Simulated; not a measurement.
**AlH+ (doublet): inputs that go wrong at distance Al1–H2 = 3.063 Å**

1 input is run for AlH+ (doublet) as typed; the log has to tell whether the result can be used and what must change.

Method: the settings change from run to run; program: unnamed code, Gaussian basis.

27 further runs of the same task are left out: 4 for a known fault of the program, 17 that didn't finish, 6 set aside as unsound or not needed.

**1. The geometry**

The geometry derives from a PBE0/def2-TZVP stationary point (not a proven minimum). One bond is set to the value named and the two fragments are kept rigid.

2 atoms, charge 1, spin multiplicity 2.

Atoms are counted from 1 here; the program's logs count them from 0.

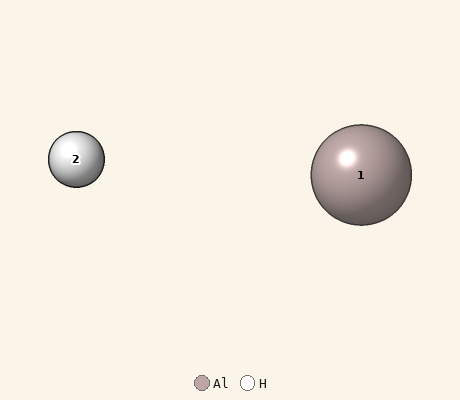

The structure; aluminium light grey, hydrogen white; atoms are numbered from 1 in the order of the file.

**2. Try 1**

File in.yaml:

```yaml
crystal:
  periodic: [false, false, false]
  atoms:
    - {symbol: Al, position_ang: [0.000000, 0.000000, 0.000000]}
    - {symbol: H, position_ang: [0.000000, 0.000000, 5.788151]}
basis:
  gaussian: {orbitals: def2-SVPD}
total_charge: 1
magnetization: {spin_polarized: false, initial_magnetization: 1}
correlation: {active_space: {window: {electrons: 1, orbitals: 10}, states: [{multiplicity: 2, weights: [0.5, 1, 1]}]}}
```

Run with:

```bash
> dft run in.yaml --threads 1 --pin off --events-out ev --progress --plain --max-ram 2393MiB
```

Output:

```text
Functional definition: HF
  name "HF"
  cite "Fock, Z. Phys. 61, 126 (1930) doi:10.1007/BF01340294"
  parent pbe
  exchange = exact_x
  correlation = 0
436 factors; integrals over basis functions are off by at most 1.4e-7 eV
mean field evaluation 1: about -6587.2592 eV, gradient 4.1e0 eV
mean field evaluation 2: about -6587.2592 eV, gradient 4.1e0 eV
mean field evaluation 4: about -6587.4415 eV, gradient 8.3e-1 eV
mean field evaluation 8: about -6587.4624 eV, gradient 2.8e-3 eV
mean field -6587.46240724 eV, -242.0847783237 hartree, gradient 2.0e-6 eV, S^2 0.750000; 0 other end points of the search recorded, 0 dependent functions left out
reference -6587.46240724 eV, -242.0847783237 hartree; 7, 6 occupied and 25, 26 virtual orbitals, 436 factors
state -6586.53145451 eV, -242.0505664420 hartree
state -6579.79186681 eV, -241.8028911621 hartree
state -6579.61169213 eV, -241.7962698648 hartree
Total energy: -6581.06771448 eV, -241.8497776992 hartree
```

Run time: 0.42 s. Hardware: 1 thread of Arm Neoverse V2, shared host.

What is wrong: The run converged, which proves nothing about the input. The coordinates are scaled by the bohr-ångström factor. The shortest distance is 5.79 Å, against 3.06 Å in the geometry of step 1. Its energy belongs to another geometry. Cure: restore the coordinates in ångström.

**3. Summary**

```tsv
try	level	ended	cause	time
1	CASSCF(1,10)/def2-SVPD	converged	the coordinates are scaled by the bohr-ångström factor	0.42 s
```

1 converged. The input that converges on a wrong geometry or spin is the dangerous one: no error points at it, so geometry and ⟨S²⟩ have to be checked.
